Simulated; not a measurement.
# Mn_Al in AlN (F-43m), charge −1, part 2 of 2

Wanted: the geometry of Mn_Al at charge −1 in AlN (F-43m), and the states that it brings. We take a cell of 54 host atoms with 1 Al taken out and 1 Mn put in.

Plane-wave PAW DFT, r2SCAN; relaxation and single points of a defect supercell at fixed charge in a uniform background.

So far: The starting structure; Relaxing the atoms, r2SCAN.

In doubt: warnings of the run leave room for a lower electronic state (step 2), so energies may not be the lowest and differences between runs may mislead.

**2. Relaxing the atoms, r2SCAN (continued)**

Level of this step: plane-wave PAW DFT, r2SCAN; relaxation of all atoms of a defect supercell at fixed charge in a uniform background; PAW set soft_1.

The steps of the relaxation:

```tsv
step	energy less that of the first step (eV)	largest force component (eV/Å)
1	0.0000	2.9270
2	-1.6857	1.6959
3	-2.4278	0.6914
4	-2.5072	0.4395
5	-2.4839	0.5030
6	-2.5360	0.0931
7	-2.5387	0.0135
8	-2.5387	0.0135
```

Relaxation step 5 was tried and not accepted.

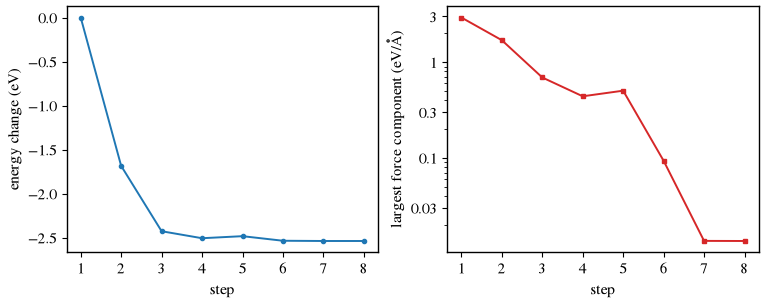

Energy and largest force along the relaxation.

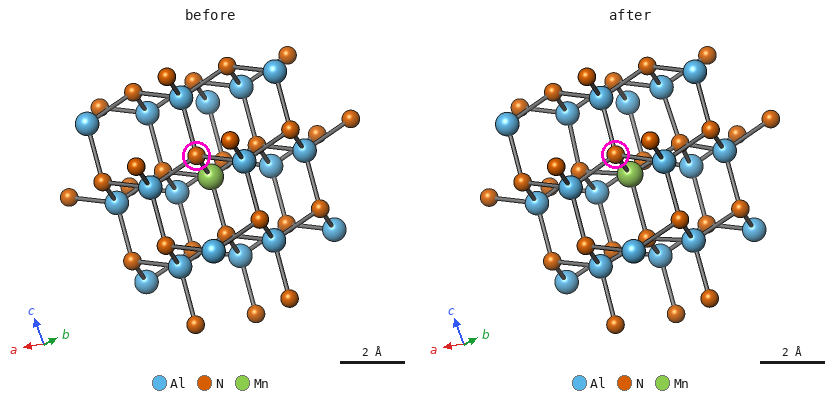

Before and after: the atoms that start within 5 Å of the centre. N36, which moves most, is ringed if it is among them.

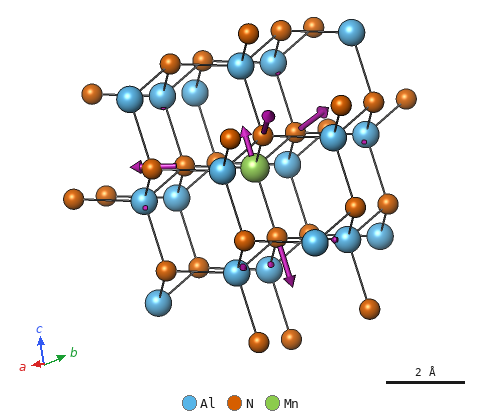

Displacements in the relaxation from the typed sites near the centre, exaggerated, the mean shift taken out; the longest in the cell stands for 0.13 Å.

The atoms that moved most (Å, from the sites as typed, ahead of the random displacement, the mean shift of all atoms taken out):

```tsv
atom	dx	dy	dz	length
N36	0.073	0.073	0.078	0.129
N18	0.070	-0.078	-0.069	0.126
N30	-0.077	0.070	-0.068	0.125
N34	-0.067	-0.067	0.064	0.114
Mn35	0.050	0.048	-0.046	0.083
Al21	-0.012	0.009	-0.013	0.019
Al51	0.009	-0.012	-0.013	0.019
Al33	0.008	0.008	0.009	0.014
```

The largest force component ends at 0.0135 eV/Å, within the tolerance of 0.02 eV/Å. The energy fell by 2.54 eV, counted from the randomly displaced start.

Neighbours of Mn35 at the end:

```tsv
atom	distance (Å)
N18	1.992
N36	1.993
N30	1.993
N34	2.089
Al31	3.015
Al13	3.018
Al25	3.018
Al23	3.085
Al53	3.086
Al5	3.089
Al47	3.091
Al17	3.094
Al29	3.094
Al21	3.142
Al51	3.143
```

**3. Single point**

Defect states can disperse in a cell of this size, so the energy is taken again at a 2×2×2 shifted mesh, on the relaxed structure. This run also reports how far each state near the gap is spread, and the spin density at the nuclei.

The sampling is now a 2×2×2 shifted mesh.

The input, qm1_M1.point/input.yaml:

```yaml
crystal:
  checkpoint: "../qm1_M1.relax_smeared.run"
  host: checkpoint
total_charge: -1
basis:
  ecutwfc: 500
  xc_grid: 2
hamiltonian:
  xc: r2scan
  pseudopotentials: { kind: paw, paw: { folder: soft_1 } }
kpoints:
  mp_grid: { grid: [2, 2, 2], shift: [0.5, 0.5, 0.5] }
magnetization:
  spin_polarized: true
  initial_magnetization: 1
  spin_locking: { lock_magnetization: hard }
scf:
  occupations: { method: fermi_dirac, width: 0.01 }
  max_iter: 80
output:
  forces: true
  eigenvalues: true
  charged_corrections:
    epsilon: 4.64
    static_epsilon: 8.51
    defect_position: [0.333333, 0.666667, 0.666667]
  eigenstates: { localisation: true }
  populations: true
  efg: {}
checkpoint:
  read: "../qm1_M1.relax_smeared.run"
  write: "../qm1_M1.point.run"
  compress: false
  write_wavefunctions: false
  write_every: 100000
```

Started as:

```console
$ dft run input.yaml --threads 4 --pin off --max-ram 7536MiB --backend cpu --events-out ev --progress --plain --runs-dir out
```

Numbers of over 12 decimals in the logs are rounded to 6 here.

Log:

```text
[...]
crystal.checkpoint: the structure is that of <dir>, a `relax` run, at its step 8: its result, under r2scan at a charge of -1 e; 54 atoms read, 1 with a starting moment; crystal.structure_sha256 for this input is
[...]
Crystal: 54 atoms, lattice volume = 563.102 Å³
Basis set: ecut = 500 eV, 14331 PW (Γ), exchange–correlation on 144×144×144 points (8 copies of the dense FFT grid, shifted against one another)
Bands: 169, of which v1, the nominal top of the filled ones, is band 115 counted from 1 (114 counted from 0)
Symmetry: 1 space group operations
[...]
k-points: 4 of 8 (time reversal used)
[...]
Stability of the state it starts from, as read at its close in the collinear treatment: not read, because the mixer in use, unlike msr1, does not test its closes by its own steps (another_mixer); its run was given moments
Starting moments: Σ|m| = 1 μB on 1 of 54 sites; this step starts from the density that it was given
[...]
SCF iter  19: F=-28417.164022 eV  HF=-28417.164022 eV  |F-HF|=8.51e-8  |Δ(HF+E_count)|=   6.02e-7  Δρ=1.12e-6 (↑6.75e-7 ↓1.12e-6)  dr2=8.97e-9  dr2_τ=8.72e-11  dr2_m=1.43e-9  M=1.000 μB ∫|m|=2.490 μB  ethr=1.34e-11  ⟨swp⟩=6.4  Hψ=5253  notcnv=0
SCF 1 converged in 19 iterations: F = -28417.164022 eV  dr2 = 8.97e-9
[...]
this state was not tested for a lower state beside it, because the mixer in use, unlike msr1, does not test its closes by its own steps (another_mixer; see scf.mixing.algorithm and scf.lower_state_search)
SCF converged after 19 iterations
Magnetization: 1.0000 μB (115.0000 up, 114.0000 down)
Absolute magnetization: 2.9364 μB (∫|ρ↑−ρ↓|, with the PAW one-centre terms)
[...]
Per-site moments (μB) at R_I (Å): [(3.2765419341472444e-5, 0.778432), (7.352288966100354e-5, 0.780717), (-0.000156009, 0.778506), [... 51 left out ...]
Free energy (F): -28417.164022 eV
[...]
Internal energy: -28417.164022 eV  (E = F + TS)
E sigma→0 (E₀):  -28417.164022 eV
Fermi energy:    10.155975 (↑ 10.021985, ↓ 10.277213) eV
[...]
--- Forces (eV/Å), atoms counted from 1 ---
  atom   1  Al     0.04297101     0.03102443     0.04921071
  atom   2  N     -0.04914902    -0.03749711    -0.03692239
  [... 15 atoms left out ...]
  atom  18  N     -0.04764234     0.06756742     0.00386832
  [... 2 atoms left out ...]
  atom  21  Al     0.04172451     0.01126549     0.06470732
  [... 3 atoms left out ...]
  atom  25  Al     0.01789008     0.05720703     0.00336387
  [... 4 atoms left out ...]
  atom  30  N      0.06284719    -0.05215664     0.00113962
  [... 2 atoms left out ...]
  atom  33  Al     0.01598989     0.01046121     0.00580706
  atom  34  N      0.07510177     0.07745041    -0.07946462
  atom  35  Mn    -0.11118229    -0.10275695     0.09644486
  atom  36  N     -0.05383160    -0.05572051    -0.08514807
  [... 14 atoms left out ...]
  atom  51  Al     0.01655229     0.03984094     0.06503003
  [... 1 atom left out ...]
  atom  53  Al     0.00947998     0.05159176     0.03421481
  [... 1 atom left out ...]
  max |Σ_I F_I| component: 3.94e-3 eV/Å
--- PAW observables at the nuclei: V_zz in 10²¹ V/m², potentials from the cell's mean, atoms counted from 1 ---
  [... 34 lines on atoms farther from the defect left out ...]
  atom  18  N  V_zz =    -0.241228   η = 0.5531   by run symmetry: allowed
            electrostatic potential = -516.989052 V   contact ρ = 1411.260276 e/Å³   contact ρ_s (e/Å³): all electrons -0.100371, valence -0.096714
  [... 4 lines on atoms farther from the defect left out ...]
  atom  21  Al V_zz =    -1.175599   η = 0.2594   by run symmetry: allowed
[...]
atom  25  Al V_zz =    -0.798282   η = 0.4789   by run symmetry: allowed
[...]
atom  30  N  V_zz =    -0.239904   η = 0.5439   by run symmetry: allowed
[...]
atom  33  Al V_zz =    -1.087664   η = 0.1889   by run symmetry: allowed
[...]
atom  34  N  V_zz =    -0.069248   η = 0.1505   by run symmetry: allowed
[...]
atom  35  Mn V_zz =    -2.232303   η = 0.0355   by run symmetry: allowed
[...]
atom  36  N  V_zz =    -0.238511   η = 0.4757   by run symmetry: allowed
[...]
atom  51  Al V_zz =    -1.172739   η = 0.2627   by run symmetry: allowed
[...]
atom  53  Al V_zz =    -0.814549   η = 0.1556   by run symmetry: allowed
[...]
--- Charged-cell corrections in eV (Makov–Payne, q = -1.000 e, ε = 4.640 of the electrons, 8.510 with the ions) ---
[...]
E_corr1          = +0.542727  (monopole, q²α_M/2εL)
  F Makov-Payne    = n/a  (the rows are of the electrons' constant alone; dft place-levels tells what screens the charge)
[...]
--- Band table (eV; the first three rows and the last of 8) ---
[...]
[... further k-points left out ...]
--- Löwdin populations: 54 sites ---
  site symbol       q [e]    m [muB]
     0     Al      1.8996    -0.0000
     1      N      6.0532     0.0001
  [... 15 atoms left out ...]
    17      N      6.0724    -0.0181
  [... 2 atoms left out ...]
    20     Al      1.9219    -0.0040
  [... 3 atoms left out ...]
    24     Al      1.9265     0.0128
  [... 4 atoms left out ...]
    29      N      6.0725    -0.0183
  [... 2 atoms left out ...]
    32     Al      1.9203    -0.0033
    33      N      6.0874     0.0336
    34     Mn     13.8231     1.0974
    35      N      6.0735    -0.0167
  [... 14 atoms left out ...]
    50     Al      1.9218    -0.0039
  [... 1 atom left out ...]
    52     Al      1.9212    -0.0106
  [... 1 atom left out ...]
  spilling = 0.008197 (of n_electrons = 229.000000)
```

The job ended after 3.9 min (4 threads of Arm Neoverse V1, shared host; peak memory 3.1 GiB; 15 min of CPU time).

Under r2SCAN at a 2×2×2 shifted mesh the largest force component on this structure is 0.11 eV/Å, so it isn't at rest in these settings.

States next to the filling edge at the first k-point, on the run's own zero (eigenstates.tsv). The participation number counts the atoms that a state is spread over, of 54; bands count from 0.

```tsv
spin	band	energy (eV)	occupation	participation	largest share on	share
down	108	6.537	1.00	28.1	N20	0.06
down	109	6.620	1.00	25.9	N34	0.11
down	110	6.702	1.00	31.1	N32	0.05
down	111	6.800	1.00	16.1	N34	0.17
down	112	9.435	1.00	2.4	Mn35	0.64
down	113	9.511	1.00	2.5	Mn35	0.62
down	114	11.303	0.00	2.9	Mn35	0.58
down	115	11.403	0.00	1.9	Mn35	0.71
down	116	11.460	0.00	2.8	Mn35	0.59
down	117	12.054	0.00	45.6	Mn35	0.06
down	118	12.149	0.00	51.7	N48	0.03
up	109	6.573	1.00	28.8	N18	0.05
up	110	6.696	1.00	30.7	N40	0.05
up	111	6.728	1.00	32.4	N32	0.05
up	112	8.267	1.00	1.9	Mn35	0.71
up	113	8.273	1.00	1.9	Mn35	0.71
up	114	9.247	1.00	3.1	Mn35	0.53
up	115	11.048	0.00	2.9	Mn35	0.58
up	116	11.102	0.00	3.0	Mn35	0.57
up	117	12.064	0.00	47.5	Mn35	0.03
up	118	12.123	0.00	46.6	Mn35	0.04
up	119	12.176	0.00	52.6	N2	0.03
```

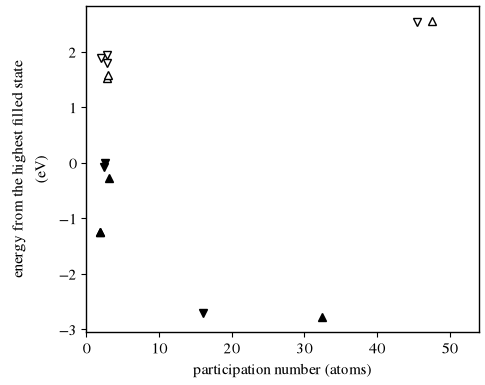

States next to the filling edge at the first k-point: energy against spread. Filled marks are occupied, open marks empty; triangles up and down are the spins.

Under r2SCAN at the first k-point of a 2×2×2 shifted mesh, the highest filled state is spin down, spread over 3 of 54 atoms, and the lowest empty one, 1.54 eV above it, is spin up, spread over 3 of 54 atoms.

Löwdin populations of the atoms near the centre, and their excess over far atoms of the same element, which can also hold differences between inequivalent host sites (the log counts sites from 0):

```tsv
atom	distance from the centre (Å)	electrons	excess
Mn35	0.09	13.823	-
N34	2.00	6.087	0.030
N30	2.01	6.073	0.015
N18	2.02	6.072	0.015
N36	2.02	6.074	0.016
Al51	3.07	1.922	0.022
Al21	3.07	1.922	0.022
Al33	3.08	1.920	0.020
```

The largest moments in the atoms' spheres: Mn35 0.94, N42 -0.01, N54 -0.01, N24 -0.01, N32 0.00, N50 0.00 μB.

From the caveats of place-levels on the r2SCAN run of this state at a 2×2×2 shifted mesh, each cut to its opening words:

- charge −1 (1 μB): its alignment with the host at atomic sites is doubtful: the mean over the far sites moves by +0.1771 eV from their farther parts to their nearer, more than [...]
- charge −1 (1 μB): flagged: stability check not made

**4. Results**

| Property | Result |
| --- | --- |
| charge | −1 |
| total moment | 1.00 μB, locked in the input |
| energy over the lowest state of this charge, uncorrected | 2.06 eV |
| energy gained in the first finished relaxation of this state as set up | 2.54 eV, from the randomly displaced start |
| largest displacement from the ideal sites | 0.13 Å |
| neighbours of Mn35 | N 1.99, N 1.99, N 1.99, N 2.09, Al 3.02, Al 3.02, Al 3.02 Å |
| correction by place-levels, image charge and alignment (r2SCAN) | 0.09 eV |
| move of Mn35 off its site | 0.08 Å |
| highest filled state at the first k-point | spin down, spread over 3 of 54 atoms |
| lowest empty state at the first k-point | 1.54 eV above it, spin up, spread over 3 of 54 atoms |
| largest moment in an atom's sphere | 0.94 μB on Mn35 |

**Reading.** At charge −1 the cell relaxes by 2.54 eV from its start (a figure that depends in part on that start) in its first finished relaxation; after the last one (r2SCAN) atoms stand up to 0.13 Å from the ideal sites; at the first k-point the highest filled state is spread over 3 of 54 atoms and the lowest empty one lies 1.54 eV above it. place-levels (r2SCAN) holds charge −1 at 5 μB (lowest), 3 μB (1.47 eV over the lowest) and 1 μB (2.06 eV over the lowest), and puts (0/−1) at 2.14 eV and (−1/−2) at 4.56 eV (with band filling) above the valence top, with a gap of 3.92 eV. Another run of this charge, with another spin or start, lies 2.06 eV lower under r2SCAN at a 2×2×2 shifted mesh, so this is not the ground state. The energy fell by 2.539 eV from the randomly displaced start; against the sites as typed, N36 ends farthest off, by 0.13 Å, once the mean shift is taken out. Fixed occupations did not converge here, and a width of 0.01 eV did. What this leaves open: r2SCAN makes the gap too small and tends to spread out bound carriers; force components of up to 0.11 eV/Å remain in a run at the final settings.

[Logs are printed without paths, hosts, clocks, repeated set-up lines and the standing remarks that a program may print on its own settings, such as how far it seeks lower states.]

[Hosts, paths, dates, database ids (printed as entryN), source tags and the programs' standing remarks are cut or masked in the printed files.]

[A defect's name tells the site on which it was built; relaxed atoms can leave that site.]

[For some hosts the program warned that the k-mesh of the response run may be too coarse for force constants and the static dielectric constant; such warnings are not shown here.]
